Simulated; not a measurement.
**Run report: AlN, single-point calculation (part 1 of 2)**

AlN (slab, 20 atoms in the cell), computed with DFT PBE, scalar-relativistic, plane waves, PAW, no spin polarisation.

The structure derives from an entry of the Crystallography Open Database. It belongs to a series of runs on one base structure; here: clean surface. Figures and captions count atoms from 1; the log counts them from 0 in places.

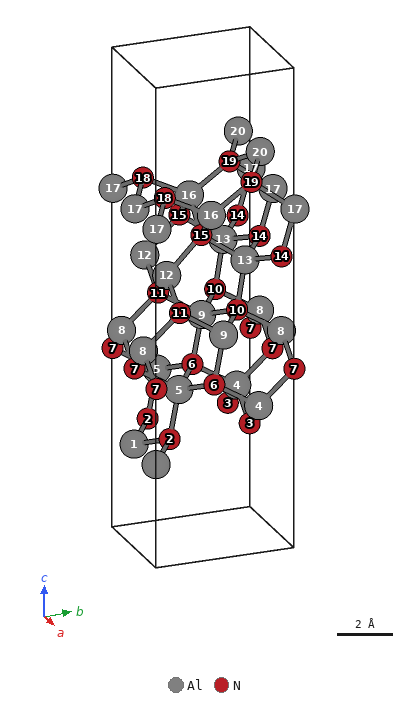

Figure 1. The structure as given in the input (ball-and-stick view of the 2 × 1 repeat of the cell, with the vacuum cut short, seen slightly off an axis; atoms are numbered from 1 in the order of the input). Near neighbours in the crystal (not all of them lie inside the picture): Al has 3 N at 1.87 to 1.96 Å; N has 3 Al at 1.89 to 1.92 Å; Al has 4 N at 1.83 to 2.01 Å; N has 4 Al at 1.83 to 2.01 Å.

Input file
```yaml
crystal:
  lattice:
    - [3.11100215, 0.0, 0.0]
    - [-1.55550108, 5.66032109, 0.0]
    - [0.0, 0.0, 28.452268323]
  atoms:
    - { symbol: Al, position: [0.5377596951, 0.0755193901, 0.2987459525] }
    - { symbol: "N", position: [0.1199923002, 0.2399846, 0.3169282194] }
    - { symbol: "N", position: [0.3888721456, 0.77774429, 0.3308078064] }
    - { symbol: Al, position: [0.8821589407, 0.7643178801, 0.3681438978] }
    - { symbol: Al, position: [0.1510387902, 0.30207758, 0.3820234847] }
    - { symbol: "N", position: [0.7332713904, 0.4665427801, 0.4002057517] }
    - { symbol: "N", position: [0.00215124, 0.00430248, 0.4140853386] }
    - { symbol: Al, position: [0.4954380308, 0.99087606, 0.4514214404] }
    - { symbol: Al, position: [0.7643178805, 0.5286357601, 0.4653010274] }
    - { symbol: "N", position: [0.3465504806, 0.69310096, 0.4834832839] }
    - { symbol: "N", position: [0.6179219522, 0.2358355673, 0.4985417795] }
    - { symbol: Al, position: [0.1102750075, 0.220544378, 0.5351476081] }
    - { symbol: Al, position: [0.3729801603, 0.7459560546, 0.548947242] }
    - { symbol: "N", position: [0.9588489689, 0.9176950488, 0.564971962] }
    - { symbol: "N", position: [0.2265248995, 0.4530378188, 0.5859527444] }
    - { symbol: Al, position: [0.7234492143, 0.4468885947, 0.6259377962] }
    - { symbol: Al, position: [1.0038211387, 1.0076317012, 0.6268539747] }
    - { symbol: "N", position: [0.5670237765, 0.1340369425, 0.6530868965] }
    - { symbol: "N", position: [0.858037975, 0.7160646811, 0.6669466231] }
    - { symbol: Al, position: [0.4242528062, 0.8484947466, 0.6918956671] }
basis:
  ecutwfc: 420.0
  fft_grid_basis: typed
kpoints:
  mp_grid: { grid: [20, 11, 1] }
hamiltonian:
  xc: pbe
scf:
  occupations: { method: gaussian, width: 0.05 }
output:
  forces: true
  eigenvalues: true
  band_densities:
    - { e_range: [-2.0, -1.0] }
    - { e_range: [-1.0, -0.5] }
    - { e_range: [-0.5, -0.25] }
    - { e_range: [-0.25, 0.0] }
    - { e_range: [0.0, 0.25] }
    - { e_range: [0.25, 0.5] }
    - { e_range: [0.5, 1.0] }
    - { e_range: [1.0, 1.5] }
  band_residual_tolerance: 1.0e-05
  write_potential: true
  elf: true
  write_density: true
  volumetric_format: npy
efield:
  axis: 3
  dipole_correction: true
  ramp_width: 0.04
checkpoint:
  read: start.run
  write: ck
  compress: false
  write_wavefunctions: false
  write_every: 100000
```

Hardware: 2 threads of Intel Xeon (Granite Rapids), 32 GiB of memory available, shared host.

Run as:
```bash
dft run input.yaml --threads 2 --pin off --max-ram 4423MiB --backend cpu --events-out ev --progress --plain --runs-dir out
```

Log
```
Warning: the atoms were moved onto the symmetric positions of the space group found under crystal.symmetry.tolerance 1.0e-5 (fractional; no operation is sought that the atoms, as they stand in a round, miss by more than twice it, and no atom is moved by as much as it), and the run uses the moved positions. Before a round's move an operation carried an atom to 2.39e-5 Å from where it should land, the largest such distance. Atom 14 (counting from 0) moved farthest, by 1.86e-5 Å; the longest move in fractions of the cell, of whichever atom, is 0.59 of the tolerance, in 1 round. To run the atoms as typed, lower crystal.symmetry.tolerance until the operations that they miss are no longer found, or set crystal.symmetry.detect: false (a key that needs symmetry detection or time reversal refuses this as the deck is read). The positions used, in the order of the run's atom list: position: [0.5377596950499999, 0.0755193901, 0.2987459525]; position: [0.1199923, 0.2399846, 0.3169282194]; position: [0.388872145, 0.77774429, 0.3308078064]; position: [0.88215894005, 0.7643178801, 0.3681438978]; position: [0.15103879, 0.30207758, 0.3820234847]; position: [0.73327139005, 0.4665427801, 0.4002057517]; position: [0.00215124, 0.00430248, 0.4140853386]; position: [0.49543803, 0.99087606, 0.4514214404]; position: [0.7643178800499999, 0.5286357601, 0.4653010274]; position: [0.34655048, 0.69310096, 0.4834832839]; position: [0.6179177836499999, 0.2358355673, 0.4985417795]; position: [0.110272189, 0.220544378, 0.5351476081]; position: [0.3729780273, 0.7459560546, 0.548947242]; position: [0.9588475243999999, 0.9176950488, 0.564971962]; position: [0.2265189094, 0.4530378188, 0.5859527444]; position: [0.7234442973499999, 0.4468885947, 0.6259377962]; position: [1.0038158506000001, 1.0076317012, 0.6268539747]; position: [0.5670184712499999, 0.1340369425, 0.6530868965]; position: [0.8580323405499999, 0.7160646811, 0.6669466231]; position: [0.4242473733, 0.8484947466, 0.6918956671]; The lattice was moved too: crystal.lattice keeps the space group found at crystal.symmetry.tolerance 1.0e-5 only nearly: the operation that it misses by the most changes a squared length by the fraction 1.77e-9. The run uses the lattice that is a stretch of the typed one, with no rotation, onto the one that keeps every operation to a double's rounding (on a very oblique basis the stretch itself rounds by more); the deck's lattice vector that moved farthest moved by 2.59e-9 Å. To run the lattice as typed, set crystal.symmetry.tolerance under 1.76e-9, the least fraction by which an operation that the lattice misses changes a squared length (the same key also sets how far an atom may lie from its image, so lowering it can lose operations that the atoms keep only within it), or set crystal.symmetry.detect: false, as for the atoms. crystal.lattice made exact, in Å and degrees: [[3.11100215, 1.3740395964798421e-9, 0.0], [-1.5555010775, 5.660321089312981, 0.0], [0.0, 0.0, 28.452268323]]. Pasted over the deck's crystal.lattice, beside positions in fractional coordinates, it runs the same cell (given as lengths and angles, that cell in the form's own orientation, a rigid turn of the misfit's size from the one run here, for which a checkpoint.post_process_only pass over this run's state can be refused: where this run relaxes nothing, give such a pass this deck's own crystal.lattice, as typed; behind a relaxation, as crystal.lattice, the state's own cell, identity.cell in its checkpoint.json), and a matrix so pasted ends this notice, except on a very skew basis of the lattice, where the rounding of the pasted numbers themselves can read as a misfit: the cell is then moved again, and that move is told again. The lattice as run is in this notice's lattice.as_run_ang field (Run.prep()["deck_notices"] in Python, the deck_notice line of an events file, deck_notices of dft run --dry-run=json, or deck_notices in record.json in the deck's checkpoint.write directory).
Warning: crystal.symmetry: narrowed to the stabiliser of the k-point mesh — unitary ops 2 → 1; excluded 1 operation that carries a point of the 20×11×1 mesh (shift [0, 0, 0]) off the mesh (the run samples exactly the mesh kpoints.mp_grid names, as under crystal.symmetry.detect: false, and its converged state has the mesh's symmetry, not the crystal's; ε∞, the Born charges and the force constants of a linear response (`dielectric:` by the response, `phonons.method: dfpt`) are averaged over those of the crystal's operations that the state keeps within a tolerance, where `mesh_tensors`, `unaveraged_element` or `gamma_mean_max_change_ev_ang2` stands beside them; a row that `dielectric.field_direction` solves alone is averaged likewise, with nothing beside; a Γ-centred mesh of equal divisions is mapped onto itself by every operation and keeps the whole group, as does a half-shifted one under kpoints.further_shifts: images)
Warning: checkpoint.read: the run can stay near the saved state's solution: 10 site(s) moved relative to the saved geometry (max |Δs| = 5.990e-6 fractional); the SCF starts from the saved state under `checkpoint.density_extrapolation: transplant`, in force with no word given. A run without `checkpoint.read` takes nothing of the state. A lower free energy from it at the same positions (and U, V and field ramp, if any) shows a solution that this start missed, and an equal or higher one rules none out (checkpoint.read, Limitations, in the input reference)
Engine: dft, x86_64-unknown-linux-gnu
Pseudopotentials: kind: paw
Pseudopotential: Al, paw, valence charge 3, recommended cutoff 420 eV (normal), Al.paw
Pseudopotential: N, paw, valence charge 5, recommended cutoff 420 eV (normal), N.paw
Functional definition: PBE
  parameter kappa = 0.804
  parameter beta = 0.06672455060314922
  exchange = pbe_x(kappa = kappa, mu = beta*pi^2/3)
  correlation = pbe_c(beta = beta)
Crystal: 20 atoms, lattice volume = 501.024 Å³
Basis set: ecut = 420 eV, 9781 PW (Γ), exchange–correlation on 48×80×384 points (8 copies of the dense FFT grid, shifted against one another)
Bands: 60, of which v1, the nominal top of the filled ones, is band 40 counted from 1 (39 counted from 0)
Symmetry: 1 space group operations
k-points: 111 of 220 (time reversal used)
Non-local potential: Al, projectors of the file, l = 0: 2, l = 1: 2, l = 2: 1
Non-local potential: N, projectors of the file, l = 0: 2, l = 1: 2, l = 2: 1
PAW form: soft (Blöchl's): semilocal exchange-correlation on the pseudo side does not see the compensation charge
PAW one-centre angular grid: Al, 110 points (default); XC on 64 Gauss nodes
PAW one-centre angular grid: N, 110 points (default); XC on 64 Gauss nodes
Initial density: read from a saved state, or passed on in memory by an earlier SCF of this step, an earlier step, the calling program or the single point that the run made first, carried with its atoms to this geometry
Initial wavefunctions: pseudopotential atomic-orbital guess
Functional: x = pbe(κ = 0.804, μ = 0.2195149727645171), c = pbe(β = 0.06672455060314922)
iter 1 solved again at ethr=3.19e-7 eV; its pass at ethr=3.10e-3 eV (dr2=2.56e-4 eV) is discarded
SCF iter   1: F=—  HF=-9235.137624 eV  |F-HF|=—  |Δ(HF+E_count)|=         —  Δρ=7.33e-5  dr2=3.15e-5  ethr=3.19e-7  p=-0.046 e·Å  D=-1.68e-2 V/Å  ΔV_dip=0.48 eV  dr2_dipole=5.73e-6  V_vac-E_F(+/−)=3.96/3.48 eV  ⟨swp⟩=8.8  Hψ=72358  notcnv=0  defer=161
efield: sawtooth ramp at fractional position 0.9800 (handed on by an earlier solve), width 0.0400; the density the first Hamiltonian is built on has a dipole p = -0.046 e·Å; the dipole correction subtracts the counter field D = -1.68e-2 V/Å, which shifts the + side's vacuum level by +0.48 eV against the − side's; the planar-averaged density in the ramp window peaks in size at 3.3e-7 e/Å³
preconditioner: auto → LDOS  [metal: Δε(μ)=0.007 eV  Ē_g=11.510 eV  σ=0.050 eV  W_gap=0.08  n_scr=48 (ndim 8)  ℏωp=14.8 eV  f_vac=0.506  D(μ)=3.58/eV (n_scr^D=16)  β→1.0]
SCF iter   2: F=—  HF=-9235.138104 eV  |F-HF|=—  |Δ(HF+E_count)|=   4.80e-4  Δρ=3.67e-5  dr2=7.77e-6  ethr=3.93e-8  p=-0.047 e·Å  D=-1.68e-2 V/Å  ΔV_dip=0.48 eV  dr2_dipole=1.08e-7  V_vac-E_F(+/−)=3.96/3.48 eV  ⟨swp⟩=2.1  Hψ=11488  notcnv=0  defer=187
SCF iter   3: F=—  HF=-9235.138105 eV  |F-HF|=—  |Δ(HF+E_count)|=   1.07e-6  Δρ=2.64e-5  dr2=5.14e-6  ethr=9.72e-9  p=-0.047 e·Å  D=-1.68e-2 V/Å  ΔV_dip=0.48 eV  dr2_dipole=1.17e-7  V_vac-E_F(+/−)=3.96/3.48 eV  ⟨swp⟩=2.0  Hψ=9987  notcnv=0  defer=188
SCF iter   4: F=—  HF=-9235.138105 eV  |F-HF|=—  |Δ(HF+E_count)|=   6.21e-7  Δρ=8.37e-6  dr2=9.92e-7  ethr=6.43e-9  p=-0.047 e·Å  D=-1.68e-2 V/Å  ΔV_dip=0.48 eV  dr2_dipole=2.70e-7  V_vac-E_F(+/−)=3.96/3.48 eV  ⟨swp⟩=2.0  Hψ=9116  notcnv=0  defer=188
SCF iter   5: F=—  HF=-9235.138105 eV  |F-HF|=—  |Δ(HF+E_count)|=   1.31e-7  Δρ=5.18e-6  dr2=5.03e-7  ethr=1.24e-9  p=-0.046 e·Å  D=-1.68e-2 V/Å  ΔV_dip=0.48 eV  dr2_dipole=1.88e-7  V_vac-E_F(+/−)=3.96/3.48 eV  ⟨swp⟩=2.4  Hψ=9375  notcnv=0  defer=188
SCF iter   6: F=—  HF=-9235.138105 eV  |F-HF|=—  |Δ(HF+E_count)|=   8.39e-8  Δρ=3.52e-6  dr2=1.93e-7  ethr=6.28e-10  p=-0.046 e·Å  D=-1.68e-2 V/Å  ΔV_dip=0.48 eV  dr2_dipole=7.31e-8  V_vac-E_F(+/−)=3.96/3.48 eV  ⟨swp⟩=2.7  Hψ=8817  notcnv=0  defer=188
SCF iter   7: F=-9235.138105 eV  HF=-9235.138105 eV  |F-HF|=5.95e-8  |Δ(HF+E_count)|=   4.60e-8  Δρ=2.49e-6  dr2=4.18e-8  ethr=1.25e-10  p=-0.046 e·Å  D=-1.68e-2 V/Å  ΔV_dip=0.48 eV  dr2_dipole=6.89e-9  V_vac-E_F(+/−)=3.96/3.48 eV  ⟨swp⟩=36.5  Hψ=77109  notcnv=0
SCF 1 converged in 7 iterations: F = -9235.138105 eV  dr2 = 4.18e-8
  greatest PAW one-centre occupation: 0.798 electrons in one spin orbital (limit 2), on the N atom at site 1 (counted from 0), in its partial waves of l = 0
```

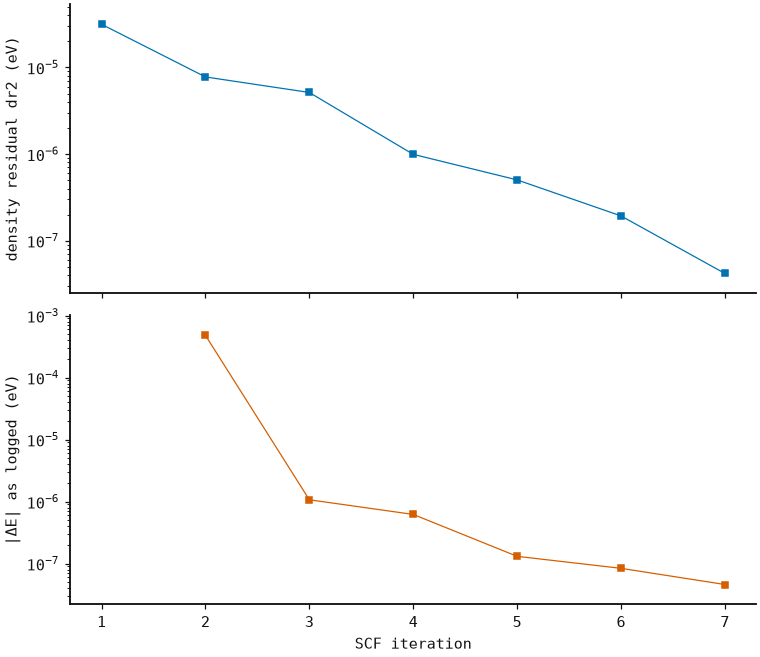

Figure 2. Convergence of the self-consistent field: density residual dr2 and size of the energy change against the SCF iteration. The residual falls at every step.

The run behind this (20 atoms in its input) needed 2.5 min of wall time on 2 threads of Intel Xeon 6975P-C (Granite Rapids). The machine was shared with other jobs. The program was a development build.
